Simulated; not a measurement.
# AlCu3: random displacements, part 2 of 2

Aim: for AlCu3, compute energies and forces of randomly disturbed cells.

DFT PBEsol, scalar-relativistic, plane waves, PAW. Earlier steps stand in the parts before.

## Step 7: rms move = 0.534 Å

Contents of input.yaml:

```yaml
crystal:
  lattice:
    - [-0.2524021593, 2.8420045129, 2.6222748414]
    - [2.6793121473, -0.0725068122, 2.4423794943]
    - [2.8546968561, 2.8374938746, -0.2478915209]
  atoms:
    - { symbol: Al, position: [0.092595433, 0.0241838222, 0.0063309881] }
    - { symbol: Cu, position: [0.5174825461, 0.5706009895, 0.3933114046] }
    - { symbol: Cu, position: [0.2650238309, 0.0507331165, 0.3964548739] }
    - { symbol: Cu, position: [0.6248981899, 0.8544820719, 0.7039027333] }
basis:
  ecutwfc: 420
kpoints:
  mp_grid: { grid: [14, 14, 14] }
hamiltonian:
  xc: pbesol
scf:
  occupations: { method: gaussian, width: 0.15 }
output:
  forces: true
  stress: true
  eigenvalues: true
```

Run with:

```
> dft run input.yaml --threads 2 --pin off --max-ram 5120MiB --backend cpu --events-out ev --progress --plain --runs-dir out
```

What it wrote:

```text
Warning: RAYON_NUM_THREADS=2 ignored (pool sized by the plan → 2); use --threads N
Engine: dft, x86_64-unknown-linux-gnu
Pseudopotentials: kind: paw
Pseudopotential: Al, paw, valence charge 3, recommended cutoff 420 eV (normal), Al.paw
Pseudopotential: Cu, paw, valence charge 19, recommended cutoff 420 eV (normal), Cu.paw
Functional definition: PBEsol
  exchange = pbesol_x
  correlation = pbesol_c
Crystal: 4 atoms, lattice volume = 43.926 Å³
Basis set: ecut = 420 eV, 853 PW (Γ), exchange–correlation on 54×50×54 points (8 copies of the dense FFT grid, shifted against one another)
Bands: 36, of which v1, the nominal top of the filled ones, is band 30 counted from 1 (29 counted from 0)
Symmetry: 1 space group operations
Space group: P1 (ITA 1), of the structure as read, at distance tolerance 3.5e-5 Å
k-points: 1376 of 2744 (time reversal used)
Non-local potential: Al, projectors of the file, l = 0: 2, l = 1: 2, l = 2: 1
Non-local potential: Cu, projectors of the file, l = 0: 3, l = 1: 2, l = 2: 3, l = 3: 1
PAW form: soft (Blöchl's): semilocal exchange-correlation on the pseudo side does not see the compensation charge
PAW frozen core: Al, regenerated for the run's functional, and the local potential with it (the file was generated under x = pbe(κ = 0.804, μ = 0.2195149727645171), c = pbe(β = 0.06672455060314922))
PAW frozen core: Cu, regenerated for the run's functional, and the local potential with it (the file was generated under x = pbe(κ = 0.804, μ = 0.2195149727645171), c = pbe(β = 0.06672455060314922))
PAW one-centre angular grid: Al, 110 points (default); XC on 64 Gauss nodes
PAW one-centre angular grid: Cu, 590 points (default); XC on 64 Gauss nodes
Initial density: superposition of atomic densities (neutral atoms: chi_scale 0, normalization atom), corrected by the library's trained network
Initial wavefunctions: pseudopotential atomic-orbital guess
Functional: x = pbesol(κ = 0.804, μ = 0.12345679012345678), c = pbesol(β = 0.046)
SCF iter   1: F=—  HF=-20281.856920 eV  |F-HF|=—  |Δ(HF+E_count)|=         —  Δρ=1.03e-2  dr2=2.84e-2  ethr=1.77e-3  ⟨swp⟩=5.3  Hψ=195889  notcnv=0  defer=7
preconditioner: auto → Kerker (q_TF=auto, 2.874 Å⁻¹)  [metal: Δε(μ)=0.002 eV  Ē_g=10.134 eV  σ=0.150 eV  W_gap=0.01  n_scr=14 (ndim 8)  ℏωp=33.6 eV  f_vac=0.001  D(μ)=1.09/eV (n_scr^D=8)]
SCF iter   2: F=—  HF=-20281.857566 eV  |F-HF|=—  |Δ(HF+E_count)|=   6.46e-4  Δρ=6.83e-3  dr2=1.19e-2  ethr=4.74e-5  ⟨swp⟩=2.0  Hψ=106163  notcnv=0  defer=743
SCF iter   3: F=—  HF=-20281.854933 eV  |F-HF|=—  |Δ(HF+E_count)|=   2.63e-3  Δρ=3.20e-3  dr2=3.16e-3  ethr=1.99e-5  ⟨swp⟩=2.0  Hψ=87764  notcnv=0  defer=743
SCF iter   4: F=—  HF=-20281.855523 eV  |F-HF|=—  |Δ(HF+E_count)|=   5.89e-4  Δρ=1.80e-3  dr2=9.07e-4  ethr=5.27e-6  ⟨swp⟩=2.0  Hψ=72357  notcnv=0  defer=743
SCF iter   5: F=—  HF=-20281.855236 eV  |F-HF|=—  |Δ(HF+E_count)|=   2.87e-4  Δρ=8.01e-4  dr2=2.69e-4  ethr=1.51e-6  ⟨swp⟩=2.0  Hψ=84365  notcnv=0  defer=743
SCF iter   6: F=—  HF=-20281.855188 eV  |F-HF|=—  |Δ(HF+E_count)|=   4.80e-5  Δρ=3.50e-4  dr2=4.55e-5  ethr=4.49e-7  ⟨swp⟩=2.4  Hψ=66561  notcnv=0  defer=743
SCF iter   7: F=—  HF=-20281.855186 eV  |F-HF|=—  |Δ(HF+E_count)|=   2.21e-6  Δρ=2.85e-4  dr2=2.36e-5  ethr=7.59e-8  ⟨swp⟩=2.0  Hψ=71384  notcnv=0  defer=743
SCF iter   8: F=—  HF=-20281.855184 eV  |F-HF|=—  |Δ(HF+E_count)|=   2.12e-6  Δρ=8.84e-5  dr2=3.83e-6  ethr=3.94e-8  ⟨swp⟩=2.1  Hψ=68961  notcnv=0  defer=743
SCF iter   9: F=—  HF=-20281.855183 eV  |F-HF|=—  |Δ(HF+E_count)|=   9.55e-7  Δρ=2.86e-5  dr2=5.77e-7  ethr=6.39e-9  ⟨swp⟩=2.5  Hψ=72489  notcnv=0  defer=743
SCF iter  10: F=-20281.855183 eV  HF=-20281.855183 eV  |F-HF|=2.32e-8  |Δ(HF+E_count)|=   1.75e-7  Δρ=7.42e-6  dr2=3.21e-8  ethr=1.67e-10  ⟨swp⟩=6.6  Hψ=227454  notcnv=0
SCF 1 converged in 10 iterations: F = -20281.855183 eV  dr2 = 3.21e-8
SCF converged after 10 iterations
Free energy (F): -20281.855183 eV
Harris-Foulkes:  -20281.855183 eV  (|F-HF|=2.32e-8)
Internal energy: -20281.842988 eV  (E = F + TS)
E sigma→0 (E₀):  -20281.849086 eV
Entropy (-TS):   -0.012194 eV (-3.049 meV/atom)
Fermi energy:    17.305484 eV
--- Per-component energies (eV) ---
  E_band       = -1099.650349
  E_kinetic    = 946.119864
  E_local      = -14960.269597  (includes V_loc(G=0)·N_el)
  E_nonlocal   = 1207.255774
  E_hartree    = 6730.351910
  E_xc         = -316.026743
  E_vxc        = -387.847209  (∫ρ·V_xc dr)
  E_paw        = -5342.397302  (= ΣΔE_a)
  E_vpaw       = -1365.615865  (= ΣTr[D̂ρ^β])
  E_aug_tail   = 0.000820  (compensation charges beyond the density's cutoff)
  E_ewald      = -8547.515459
  E_core_change = 0.637746  (= ΣΔE_core)
  E_smearing   = -0.012194  (= −TS)
  E_closure    = 0.000000  (closes the sum)
  Σ components = -20281.855183   (vs F -20281.855183, Δ=0.00e0)
--- Forces (eV/Å), atoms counted from 1 ---
  atom   1  Al     3.36675138    -6.29421202    -5.23801874
  atom   2  Cu   -19.45267679    10.24644893    -6.82738615
  atom   3  Cu    19.49284531   -13.59928597     7.63756974
  atom   4  Cu    -3.40689753     9.64701534     4.42780349
  max |Σ_I F_I| component: 3.37e-5 eV/Å
--- Stress (GPa, compression-positive) ---
      149.169271     -30.334266      27.783463
      -30.334262     118.202204      -2.207738
       27.783461      -2.207739      43.907383
  P = ⅓ Tr σ = 103.7596 GPa (1037.596 kbar)
--- Band table (eV; the first three rows and the last of 1376) ---
  k-point 0: bands = ["-96.8770", "-96.3804", "-96.1989", "-55.5080", "-54.5719", "-54.1162", "-54.0957", "-53.8415", "-53.7838", "-53.6474", "-53.5892", "-53.3376", "5.7400", "9.7947", "10.2342", "10.5645", "11.2935", "11.5178", "12.1941", "12.4562", "12.5213", "12.8336", "13.1764", "13.5494", "13.9799", "14.2696", "14.5051", "14.7434", "18.9666", "19.5364", "21.0155", "21.1324", "21.8688", "23.0596", "24.0395", "24.4690"]
  k-point 1: bands = ["-96.8770", "-96.3804", "-96.1989", "-55.5080", "-54.5718", "-54.1161", "-54.0958", "-53.8411", "-53.7840", "-53.6475", "-53.5894", "-53.3375", "5.8078", "9.7946", "10.2308", "10.5734", "11.2813", "11.5128", "12.1604", "12.4529", "12.5068", "12.8440", "13.1817", "13.5565", "13.9670", "14.2686", "14.5063", "14.7520", "18.3033", "19.4554", "21.0828", "21.2662", "22.1248", "23.2047", "24.0583", "24.4348"]
  k-point 2: bands = ["-96.8770", "-96.3804", "-96.1990", "-55.5081", "-54.5715", "-54.1159", "-54.0961", "-53.8400", "-53.7845", "-53.6479", "-53.5901", "-53.3373", "6.0101", "9.7939", "10.2185", "10.5986", "11.2422", "11.4959", "12.0757", "12.4086", "12.5074", "12.8557", "13.1824", "13.5824", "13.9362", "14.2630", "14.5079", "14.7706", "17.1683", "19.2542", "20.9234", "21.4345", "22.4377", "23.2289", "24.1826", "24.7823"]
  k-point 1375: bands = ["-96.8726", "-96.3823", "-96.2015", "-55.4957", "-54.5705", "-54.1329", "-54.0885", "-53.8335", "-53.8050", "-53.6272", "-53.5888", "-53.3523", "8.9279", "9.6735", "10.0409", "10.2318", "10.4864", "10.7852", "11.3316", "12.2232", "12.6187", "13.1799", "13.7057", "13.7852", "14.1637", "14.2589", "14.4994", "14.9212", "15.1824", "17.9627", "18.6683", "19.6012", "19.9729", "21.2901", "23.1539", "26.7157"]
```

It took 52 s on 2 threads of Intel Xeon 6975P-C (Granite Rapids), shared host; peak memory 1.7 GiB.

## Step 8: At rms move = 0.058 Å

Contents of input.yaml:

```yaml
crystal:
  lattice:
    - [0.0098660009, 3.1402666375, 3.4166181128]
    - [2.7875487653, 0.2563358403, 3.1701482734]
    - [2.6515340349, 2.7577820678, 0.3923505707]
  atoms:
    - { symbol: Al, position: [0.012533966, 0.0020338419, 0.0008352859] }
    - { symbol: Cu, position: [0.4817542769, 0.5021551454, 0.5178689516] }
    - { symbol: Cu, position: [0.2601459517, 0.2469209616, 0.2339398656] }
    - { symbol: Cu, position: [0.7455658054, 0.7488900511, 0.7473558969] }
basis:
  ecutwfc: 420
kpoints:
  mp_grid: { grid: [14, 14, 14] }
hamiltonian:
  xc: pbesol
scf:
  occupations: { method: gaussian, width: 0.15 }
output:
  forces: true
  stress: true
  eigenvalues: true
```

Run with:

```
> dft run input.yaml --threads 2 --pin off --max-ram 5120MiB --backend cpu --events-out ev --progress --plain --runs-dir out
```

What it wrote:

```text
Warning: RAYON_NUM_THREADS=2 ignored (pool sized by the plan → 2); use --threads N
[... 7 set-up lines as earlier in the session ...]
Crystal: 4 atoms, lattice volume = 46.819 Å³
Basis set: ecut = 420 eV, 923 PW (Γ), exchange–correlation on 64×60×54 points (8 copies of the dense FFT grid, shifted against one another)
Bands: 36, of which v1, the nominal top of the filled ones, is band 30 counted from 1 (29 counted from 0)
[... 2 set-up lines as earlier in the session ...]
k-points: 1376 of 2744 (time reversal used)
[... 10 set-up lines as earlier in the session ...]
SCF iter   1: F=—  HF=-20290.426926 eV  |F-HF|=—  |Δ(HF+E_count)|=         —  Δρ=1.60e-2  dr2=6.22e-2  ethr=1.77e-3  ⟨swp⟩=5.2  Hψ=173707  notcnv=0  defer=81
preconditioner: auto → Kerker (q_TF=auto, 2.843 Å⁻¹)  [metal: Δε(μ)=0.002 eV  Ē_g=9.065 eV  σ=0.150 eV  W_gap=0.01  n_scr=16 (ndim 8)  ℏωp=32.6 eV  f_vac=0.000  D(μ)=1.19/eV (n_scr^D=10)]
SCF iter   2: F=—  HF=-20290.413518 eV  |F-HF|=—  |Δ(HF+E_count)|=   1.34e-2  Δρ=1.34e-3  dr2=4.63e-4  ethr=1.04e-4  ⟨swp⟩=2.0  Hψ=88076  notcnv=0  defer=363
SCF iter   3: F=—  HF=-20290.412788 eV  |F-HF|=—  |Δ(HF+E_count)|=   7.30e-4  Δρ=1.77e-3  dr2=8.85e-4  ethr=7.72e-7  ⟨swp⟩=2.0  Hψ=86971  notcnv=0  defer=363
SCF iter   4: F=—  HF=-20290.412527 eV  |F-HF|=—  |Δ(HF+E_count)|=   2.61e-4  Δρ=7.09e-4  dr2=1.45e-4  ethr=7.72e-7  ⟨swp⟩=2.0  Hψ=68261  notcnv=0  defer=363
SCF iter   5: F=—  HF=-20290.412497 eV  |F-HF|=—  |Δ(HF+E_count)|=   2.95e-5  Δρ=1.92e-4  dr2=1.16e-5  ethr=2.41e-7  ⟨swp⟩=2.1  Hψ=66371  notcnv=0  defer=363
SCF iter   6: F=—  HF=-20290.412496 eV  |F-HF|=—  |Δ(HF+E_count)|=   1.04e-6  Δρ=5.49e-5  dr2=1.51e-6  ethr=1.94e-8  ⟨swp⟩=2.1  Hψ=70878  notcnv=0  defer=363
SCF iter   7: F=—  HF=-20290.412496 eV  |F-HF|=—  |Δ(HF+E_count)|=   4.28e-7  Δρ=1.65e-5  dr2=1.97e-7  ethr=2.52e-9  ⟨swp⟩=2.0  Hψ=63357  notcnv=0  defer=363
SCF iter   8: F=-20290.412496 eV  HF=-20290.412496 eV  |F-HF|=1.19e-8  |Δ(HF+E_count)|=   8.06e-8  Δρ=4.90e-6  dr2=1.11e-8  ethr=1.67e-10  ⟨swp⟩=7.0  Hψ=212965  notcnv=0
SCF 1 converged in 8 iterations: F = -20290.412496 eV  dr2 = 1.11e-8
SCF converged after 8 iterations
Free energy (F): -20290.412496 eV
Harris-Foulkes:  -20290.412496 eV  (|F-HF|=1.19e-8)
Internal energy: -20290.399166 eV  (E = F + TS)
E sigma→0 (E₀):  -20290.405831 eV
Entropy (-TS):   -0.013330 eV (-3.332 meV/atom)
Fermi energy:    15.909737 eV
--- Per-component energies (eV) ---
  E_band       = -1134.676975
  E_kinetic    = 930.409888
  E_local      = -13895.755064  (includes V_loc(G=0)·N_el)
  E_nonlocal   = 1182.656994
  E_hartree    = 6187.601028
  E_xc         = -310.558065
  E_vxc        = -380.700321  (∫ρ·V_xc dr)
  E_paw        = -5330.908789  (= ΣΔE_a)
  E_vpaw       = -1346.485651  (= ΣTr[D̂ρ^β])
  E_aug_tail   = 0.000776  (compensation charges beyond the density's cutoff)
  E_ewald      = -9054.483680
  E_core_change = 0.637746  (= ΣΔE_core)
  E_smearing   = -0.013330  (= −TS)
  E_closure    = -0.000000  (closes the sum)
  Σ components = -20290.412496   (vs F -20290.412496, Δ=0.00e0)
--- Forces (eV/Å), atoms counted from 1 ---
  atom   1  Al    -0.22698706    -0.18110120     0.04318278
  atom   2  Cu    -1.01016378    -0.79651733     0.87378331
  atom   3  Cu     0.99524346     0.81534432    -0.74666451
  atom   4  Cu     0.24190655     0.16227105    -0.17030415
  max |Σ_I F_I| component: 3.15e-6 eV/Å
--- Stress (GPa, compression-positive) ---
       16.246821      10.938627     -12.754261
       10.938626      11.368761     -29.321740
      -12.754261     -29.321740      15.303335
  P = ⅓ Tr σ = 14.3063 GPa (143.063 kbar)
--- Band table (eV; the first three rows and the last of 1376) ---
  k-point 0: bands = ["-97.2302", "-97.2081", "-96.9113", "-54.8756", "-54.8544", "-54.7401", "-54.7080", "-54.6676", "-54.6486", "-54.4750", "-54.4318", "-54.3723", "4.9464", "10.6568", "10.8809", "10.9295", "10.9831", "11.0699", "11.3484", "11.7594", "12.0068", "12.7009", "12.8757", "12.9194", "13.1637", "13.2216", "13.3562", "13.3879", "18.1129", "18.5854", "18.7916", "19.3124", "19.8581", "20.8999", "22.2860", "23.2901"]
  k-point 1: bands = ["-97.2302", "-97.2080", "-96.9113", "-54.8761", "-54.8538", "-54.7401", "-54.7082", "-54.6675", "-54.6487", "-54.4751", "-54.4316", "-54.3722", "5.0379", "10.6523", "10.8217", "10.9215", "11.0058", "11.0743", "11.4626", "11.7591", "11.9709", "12.6739", "12.8598", "12.9455", "13.0892", "13.2329", "13.3452", "13.3791", "17.7863", "18.2535", "19.0268", "19.4468", "19.9518", "20.7377", "21.7718", "23.0576"]
  k-point 2: bands = ["-97.2301", "-97.2080", "-96.9114", "-54.8770", "-54.8525", "-54.7402", "-54.7091", "-54.6675", "-54.6490", "-54.4754", "-54.4308", "-54.3720", "5.3102", "10.6443", "10.7343", "10.8092", "11.1225", "11.1953", "11.6237", "11.7648", "11.8892", "12.6046", "12.8125", "12.8567", "13.0218", "13.2078", "13.3474", "13.3622", "17.3102", "17.8287", "18.5722", "19.0332", "20.4016", "20.6974", "21.4260", "22.4211"]
  k-point 1375: bands = ["-97.2300", "-97.2081", "-96.9114", "-54.8795", "-54.8508", "-54.7365", "-54.7107", "-54.6669", "-54.6507", "-54.4753", "-54.4320", "-54.3713", "7.6035", "8.1078", "10.7245", "11.0896", "11.3300", "11.3984", "11.6670", "11.8205", "11.8303", "12.1861", "12.2037", "12.4663", "12.9365", "13.3016", "13.3424", "13.3824", "13.5511", "18.9356", "19.2473", "19.5754", "19.7945", "21.0116", "22.6678", "23.0617"]
```

It took 51 s on 2 threads of Intel Xeon 6975P-C (Granite Rapids), shared host; peak memory 2 GiB.

## Step 9: Results of the scan

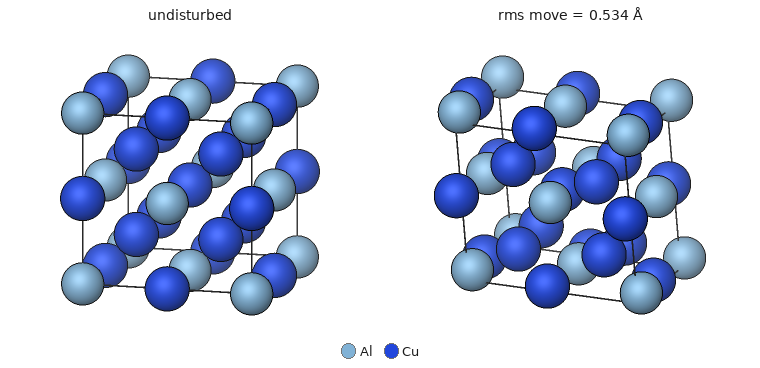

The undisturbed cell and the costliest point of the scan, at one scale, with neighbouring cells.

Collected from the runs (energy zero: the undisturbed cell):

```tsv
rms move (Å)	ΔE (meV/atom)	largest force (eV/Å)	shortest distance (Å)	pressure (GPa)
0.000	0.0	0.00	2.50	0.1
0.058	292.6	1.56	2.13	14.3
0.094	32.1	1.10	2.32	1.7
0.350	425.2	4.86	2.08	8.9
0.435	979.3	8.06	1.96	34.7
0.534	2431.9	24.96	1.63	103.8
```

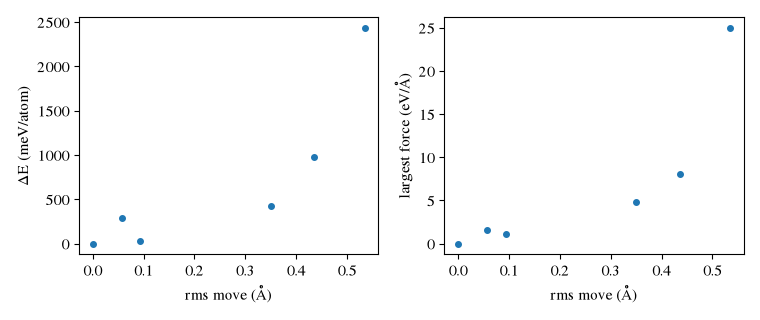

ΔE and largest force along the scan.

## Step 10: Outcome

The summary covers parts 1 to 2.

| quantity | value |
| --- | --- |
| costliest cell | 2431.9 meV/atom at an rms move of 0.534 Å |

In words: The cost runs from 32.1 to 2431.9 meV/atom. Energy over the square of the rms move lies between 3.5 and 87.6 eV/Å² per atom; a harmonic solid under isotropic random moves would keep it roughly constant, while strain and close contacts change it. Where forces pass 15 eV/Å atoms stand far too close, the PAW spheres overlap strongly and those numbers are rough.
